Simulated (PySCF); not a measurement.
# C₈H₈: spin-spin couplings and electronic excitations at several levels of theory, part 3 of 3

PySCF 2.14.0. Atoms count from 0. Earlier steps stand in the parts before.

### Step 6. TDDFT and polarisability: HF/def2-SVPD

Job settings and geometry (Å):

```
{"job": {"kind": "uv", "xc": "HF", "basis": "def2-SVPD", "ip": true}, "charge": 0, "multiplicity": 1}
C     -2.801501    -0.764523    -0.356956
C     -1.937012     0.249601    -0.233775
C     -0.476756     0.162825    -0.107214
C      0.220153    -1.057478    -0.109194
C      1.603835    -1.088906     0.014624
C      2.328471     0.098051     0.144166
C      1.653475     1.316532     0.147681
C      0.266525     1.345690     0.023093
H     -3.873680    -0.575660    -0.443814
H     -2.483770    -1.810686    -0.376114
H     -2.336396     1.270425    -0.221905
H     -0.329201    -1.996108    -0.209218
H      2.125633    -2.049019     0.010721
H      3.416276     0.070084     0.241502
H      2.209481     2.251807     0.247793
H     -0.259057     2.304687     0.026256
```

With the program's defaults for keys left out, this is: TDDFT HF/def2-SVPD, vertical, gas phase, core orbitals frozen in the response.

Standard output:

```text
final grid: 132640 points
cycle   1  E = -307.2751160421  dE =  2.125e+00  |g| = 4.786e-01  |ddm| = 1.145e+01
cycle   2  E = -307.3602496330  dE = -8.513e-02  |g| = 1.329e-01  |ddm| = 2.900e+00
cycle   3  E = -307.3666000270  dE = -6.350e-03  |g| = 5.463e-02  |ddm| = 1.283e+00
cycle   4  E = -307.3674629741  dE = -8.629e-04  |g| = 1.161e-02  |ddm| = 2.510e-01
cycle   5  E = -307.3675037664  dE = -4.079e-05  |g| = 3.066e-03  |ddm| = 5.341e-02
cycle   6  E = -307.3675077233  dE = -3.957e-06  |g| = 9.089e-04  |ddm| = 1.971e-02
cycle   7  E = -307.3675082093  dE = -4.860e-07  |g| = 2.700e-04  |ddm| = 4.381e-03
cycle   8  E = -307.3675082699  dE = -6.058e-08  |g| = 1.122e-04  |ddm| = 1.483e-03
cycle   9  E = -307.3675082843  dE = -1.444e-08  |g| = 5.042e-05  |ddm| = 6.323e-04
cycle  10  E = -307.3675082884  dE = -4.050e-09  |g| = 2.396e-05  |ddm| = 3.920e-04
cycle  11  E = -307.3675082893  dE = -9.893e-10  |g| = 8.874e-06  |ddm| = 2.066e-04
converged SCF energy = -307.3675082893

Static polarisability (au): isotropic 94.903, principal 55.187 94.367 135.156

Singlet excitations
state   eV       nm        f      main configurations
  1   5.1558    240.5   0.29629   H->L 0.84, H-1->L+3 0.10
  2   5.5723    222.5   0.00311   H->L+3 0.46, H-1->L 0.44
  3   6.7023    185.0   0.44981   H-1->L+3 0.64, H-2->L 0.11, H->L+10 0.09
  4   6.8943    179.8   0.01587   H->L+1 0.84
  5   7.0087    176.9   0.67372   H-1->L 0.46, H->L+3 0.45
  6   7.4347    166.8   0.00001   H->L+2 0.71
  7   7.4507    166.4   0.00141   H->L+4 0.60, H-1->L+1 0.13
  8   7.6725    161.6   0.00005   H-1->L+1 0.44, H-1->L+4 0.12, H->L+2 0.12
  9   8.0126    154.7   0.37132   H-2->L 0.44, H->L+10 0.28, H-1->L+3 0.19
 10   8.0502    154.0   0.09036   H-1->L+2 0.21, H->L+6 0.20, H-1->L+4 0.17

Triplet excitations (Tamm-Dancoff, eV): 2.7070 3.8373 4.6957 4.8998
Vertical ionisation energy (delta-SCF) = 7.0821 eV
```

It took 40 s on 1 thread, shared host.

The orbitals next to the gap, with their largest atomic shares:

| orbital | eV | atoms |
| --- | --- | --- |
| HOMO−3 | -13.32 | C2 13 %, C3 12 %, C4 10 % |
| HOMO−2 | -11.23 | C1 26 %, C0 21 %, C5 12 % |
| HOMO−1 | -9.29 | C4 20 %, C7 20 %, C3 20 % |
| HOMO | -8.35 | C0 18 %, C2 16 %, C5 16 % |
| LUMO | 2.31 | C0 15 %, C1 14 %, C2 13 % |
| LUMO+1 | 2.84 | C0 17 %, C1 12 %, C7 9 % |
| LUMO+2 | 3.16 | C0 20 %, C6 13 %, H9 12 % |

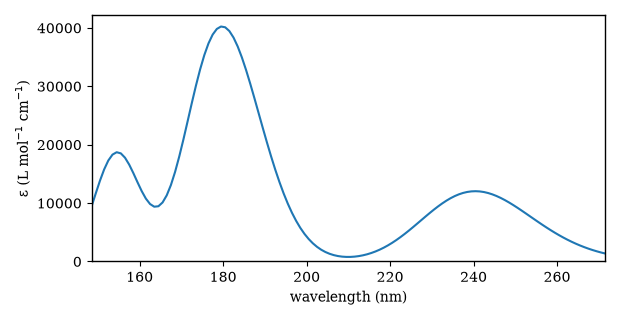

Absorption spectrum: each of the 10 states is a Gaussian band of 0.4 eV half-width at 1/e. Beyond the last state computed it falls off for lack of states.

Ground-state properties from the same run:

```csv
property,computed,measured
dipole moment (D),0.16,–
polarisability (Å³),14.06,14.41
HOMO–LUMO gap (eV),10.66,–
−ε(HOMO) (eV),8.35,–
```

Measured: gas; NIST CCCBDB Release 22 (SRD 101), experimental polarizabilities.

### Step 7. TDDFT and polarisability: LDA/def2-SVPD

Same as in step 6 but for these lines:

```diff
@@ -1,2 +1,2 @@
-{"job": {"kind": "uv", "xc": "HF", "basis": "def2-SVPD", "ip": true}, "charge": 0, "multiplicity": 1}
+{"job": {"kind": "uv", "xc": "LDA", "basis": "def2-SVPD", "ip": true}, "charge": 0, "multiplicity": 1}
 C     -2.801501    -0.764523    -0.356956
```

Level: TDDFT LDA/def2-SVPD, vertical, gas phase, core orbitals frozen in the response.

Standard output:

```text
coarse grid: 13648 points
cycle   1  E = -306.3982793133  dE =  8.030e-01  |g| = 5.491e-01  |ddm| = 2.684e+01
cycle   2  E = -306.3046023083  dE =  9.368e-02  |g| = 8.011e-01  |ddm| = 9.131e+00
cycle   3  E = -306.4880494054  dE = -1.834e-01  |g| = 6.547e-02  |ddm| = 5.382e+00
cycle   4  E = -306.4882647093  dE = -2.153e-04  |g| = 5.841e-02  |ddm| = 5.687e-01
cycle   5  E = -306.4891756436  dE = -9.109e-04  |g| = 1.810e-02  |ddm| = 1.963e-01
cycle   6  E = -306.4892540700  dE = -7.843e-05  |g| = 6.863e-03  |ddm| = 7.229e-02
cycle   7  E = -306.4892657989  dE = -1.173e-05  |g| = 1.966e-03  |ddm| = 2.310e-02
cycle   8  E = -306.4892668805  dE = -1.082e-06  |g| = 5.431e-04  |ddm| = 6.641e-03
final grid: 132640 points
cycle   9  E = -306.5796076931  dE = -6.237e-05  |g| = 4.056e-03  |ddm| = 5.703e-01
cycle  10  E = -306.5796006910  dE =  7.002e-06  |g| = 6.411e-03  |ddm| = 6.807e-02
cycle  11  E = -306.5796114090  dE = -1.072e-05  |g| = 1.764e-03  |ddm| = 3.641e-02
cycle  12  E = -306.5796123128  dE = -9.038e-07  |g| = 3.428e-04  |ddm| = 7.463e-03
cycle  13  E = -306.5796123414  dE = -2.860e-08  |g| = 1.479e-04  |ddm| = 2.362e-03
cycle  14  E = -306.5796123468  dE = -5.396e-09  |g| = 5.898e-05  |ddm| = 5.709e-04
cycle  15  E = -306.5796123477  dE = -9.952e-10  |g| = 1.439e-05  |ddm| = 2.016e-04
converged SCF energy = -306.5796123477

Static polarisability (au): isotropic 100.861, principal 56.167 99.730 146.685

Singlet excitations
state   eV       nm        f      main configurations
  1   4.4542    278.4   0.02598   H->L+1 0.46, H-1->L 0.43, H->L 0.10
  2   4.7006    263.8   0.28325   H->L 0.80, H-1->L 0.15
  3   5.3067    233.6   0.20073   H->L+1 0.45, H-1->L 0.34, H-2->L+1 0.08
  4   5.7019    217.4   0.00058   H-2->L 0.59, H->L+2 0.40
  5   5.9828    207.2   0.00008   H-3->L 0.99
  6   6.1000    203.3   0.00607   H->L+3 1.00
  7   6.2567    198.2   0.00043   H-4->L 0.99
  8   6.2892    197.1   0.29038   H-1->L+1 0.66, H->L+2 0.11
  9   6.4982    190.8   0.00038   H->L+4 0.99
 10   6.5198    190.2   0.04488   H-2->L+1 0.53, H-1->L+2 0.32, H-1->L+1 0.11

Triplet excitations (Tamm-Dancoff, eV): 3.2647 4.1329 4.3306 4.6606
Vertical ionisation energy (delta-SCF) = 8.5422 eV
Vertical electron affinity (delta-SCF) = -0.1927 eV
```

Run time: 1.7 min. Hardware: 1 thread, shared host.

Key values: HOMO -5.91 eV, LUMO -2.26 eV; lowest singlet 4.45 eV.

### Step 8. Ultraviolet spectrum: PBE/def2-SVPD

Same as in step 7 but for these lines:

```diff
@@ -1,2 +1,2 @@
-{"job": {"kind": "uv", "xc": "LDA", "basis": "def2-SVPD", "ip": true}, "charge": 0, "multiplicity": 1}
+{"job": {"kind": "uv", "xc": "PBE", "basis": "def2-SVPD", "ip": true}, "charge": 0, "multiplicity": 1}
 C     -2.801501    -0.764523    -0.356956
```

Method: TDDFT PBE/def2-SVPD, vertical, gas phase, core orbitals frozen in the response.

Standard output:

```text
coarse grid: 13648 points
cycle   1  E = -308.8803292999  dE =  8.264e-01  |g| = 5.208e-01  |ddm| = 2.452e+01
cycle   2  E = -308.8029249786  dE =  7.740e-02  |g| = 7.422e-01  |ddm| = 8.499e+00
cycle   3  E = -308.9623667700  dE = -1.594e-01  |g| = 6.068e-02  |ddm| = 4.555e+00
cycle   4  E = -308.9627367827  dE = -3.700e-04  |g| = 4.713e-02  |ddm| = 5.164e-01
cycle   5  E = -308.9633234540  dE = -5.867e-04  |g| = 1.605e-02  |ddm| = 1.478e-01
cycle   6  E = -308.9633873421  dE = -6.389e-05  |g| = 6.232e-03  |ddm| = 6.269e-02
cycle   7  E = -308.9633970148  dE = -9.673e-06  |g| = 1.594e-03  |ddm| = 1.941e-02
final grid: 132640 points
cycle   8  E = -309.0286452618  dE = -4.725e-05  |g| = 1.269e-02  |ddm| = 5.504e-01
cycle   9  E = -309.0285612995  dE =  8.396e-05  |g| = 2.088e-02  |ddm| = 2.249e-01
cycle  10  E = -309.0286813725  dE = -1.201e-04  |g| = 6.296e-03  |ddm| = 1.262e-01
cycle  11  E = -309.0286929409  dE = -1.157e-05  |g| = 6.086e-04  |ddm| = 1.784e-02
cycle  12  E = -309.0286930168  dE = -7.583e-08  |g| = 2.591e-04  |ddm| = 3.361e-03
cycle  13  E = -309.0286930342  dE = -1.746e-08  |g| = 7.183e-05  |ddm| = 8.659e-04
cycle  14  E = -309.0286930354  dE = -1.211e-09  |g| = 3.305e-05  |ddm| = 2.899e-04
cycle  15  E = -309.0286930357  dE = -3.073e-10  |g| = 4.616e-06  |ddm| = 1.154e-04
converged SCF energy = -309.0286930357

Static polarisability (au): isotropic 99.945, principal 55.182 98.911 145.742

Singlet excitations
state   eV       nm        f      main configurations
  1   4.4755    277.0   0.02432   H->L+1 0.46, H-1->L 0.45, H->L 0.09
  2   4.7163    262.9   0.29182   H->L 0.81, H-1->L 0.14
  3   5.3297    232.6   0.18992   H->L+1 0.46, H-1->L 0.34, H-2->L+1 0.08
  4   5.7229    216.6   0.00096   H-2->L 0.60, H->L+2 0.39
  5   5.9627    207.9   0.00559   H->L+3 1.00
  6   6.1343    202.1   0.00006   H-3->L 0.99
  7   6.2972    196.9   0.30461   H-1->L+1 0.68, H->L+2 0.11
  8   6.3567    195.0   0.00050   H->L+4 0.99
  9   6.3826    194.3   0.00027   H-4->L 0.98
 10   6.4523    192.2   0.00110   H->L+5 0.99

Triplet excitations (Tamm-Dancoff, eV): 3.1254 4.0751 4.3069 4.4963
Vertical ionisation energy (delta-SCF) = 8.2813 eV
Vertical electron affinity (delta-SCF) = -0.3961 eV
```

Run time: 2.4 min. Hardware: 1 thread, shared host.

In short: HOMO -5.70 eV, LUMO -2.02 eV; lowest singlet 4.48 eV.

### Step 9. Comparing the runs: spin-spin couplings

Couplings (Hz), each a mean over the pairs like the one named, with basis size and wall time:

```
            run  C0–H8  C5–H13  C4–H12  C3–H11  C0–H9  C1–H10  C0–C1  functions  time
  B3LYP/6-31G-J  176.5   172.8   171.6   169.6  169.3   165.0   78.2        128  16 s
B3LYP/def2-TZVP  162.5   159.5   158.4   156.6  155.8   153.3   76.0        296  59 s
   B3LYP/6-31G*  171.2   158.7   157.5   156.5  166.1   158.6   90.0        128  15 s
```

### Step 10. Side by side: electronic excitations

Excitations and ground-state properties, with basis size and wall time:

```csv
run,lowest singlet (eV),brightest (eV),f,gap (eV),α (Å³),μ (D),functions,time
HF/def2-SVPD,5.16,7.01,0.674,10.66,14.06,0.16,224,40 s
LDA/def2-SVPD,4.45,6.29,0.290,3.65,14.95,0.19,224,1.7 min
PBE/def2-SVPD,4.48,6.30,0.305,3.68,14.81,0.19,224,2.4 min
```

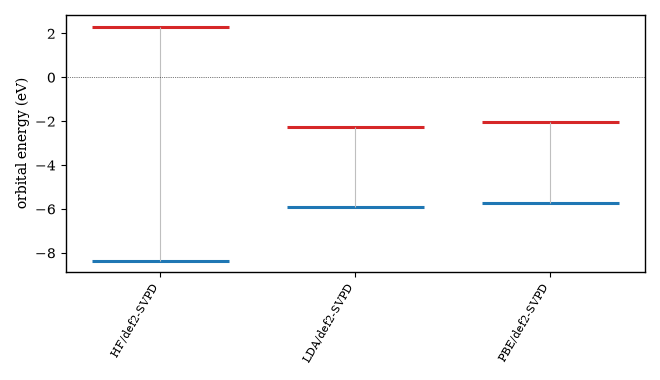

HOMO (blue) and LUMO (red) run by run.

Measured polarisability: 14.41 Å³ (gas; NIST CCCBDB Release 22 (SRD 101), experimental polarizabilities).

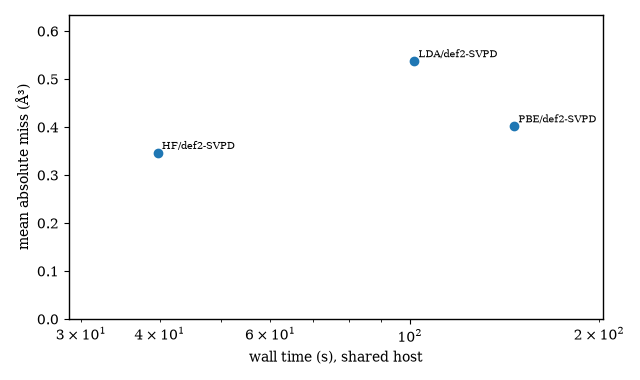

Cost against miss for the measured polarisability.

### Step 11. Outcome

This closing draws on all 3 parts.

```
                                     quantity                        value
                                  point group                           Cs
         rotational constants (main isotopes)         5.18, 1.54, 1.19 GHz
largest coupling of the table (B3LYP/6-31G-J)      1J(C,H) C0–H8, 176.5 Hz
                lowest singlet (HF/def2-SVPD)  5.16 eV (240 nm), f = 0.296
     brightest single state of those computed  state 5, 7.01 eV, f = 0.674
                               lowest triplet                      2.71 eV
      range of J(C0,H8), mean over like pairs            162.5 to 176.5 Hz
                  range of the lowest singlet              4.45 to 5.16 eV
```

**Reading.** Single values in the summary come from the first run of each kind that ended normally (B3LYP/6-31G-J; HF/def2-SVPD), which need not be the best level. Relaxing lowered the energy by 0.047 eV in 2 steps; the close pair that moved most is C0–H9, from 1.076 to 1.094 Å. In the run at B3LYP/6-31G-J, the largest coupling of the table is C0–H8, 176.5 Hz, of which the Fermi-contact term gives 175.4 Hz. Couplings across rotatable bonds belong to this one conformer; where others are populated, the observed values are averages. The 5 measured couplings differ from the computed sizes by 1.5 Hz on average; vibrational averaging and surroundings are not included. The coupling C0–H8, as a mean over pairs of its kind, runs from 162.5 Hz (B3LYP/def2-TZVP) to 176.5 Hz (B3LYP/6-31G-J). For the measured polarisability, HF/def2-SVPD misses least (0.35 Å³, 40 s) and LDA/def2-SVPD most (0.54 Å³, 1.7 min). Couplings from bases without tight functions are rough. One molecule ranks no method: errors cancel, and vibration and temperature are missing from all runs.
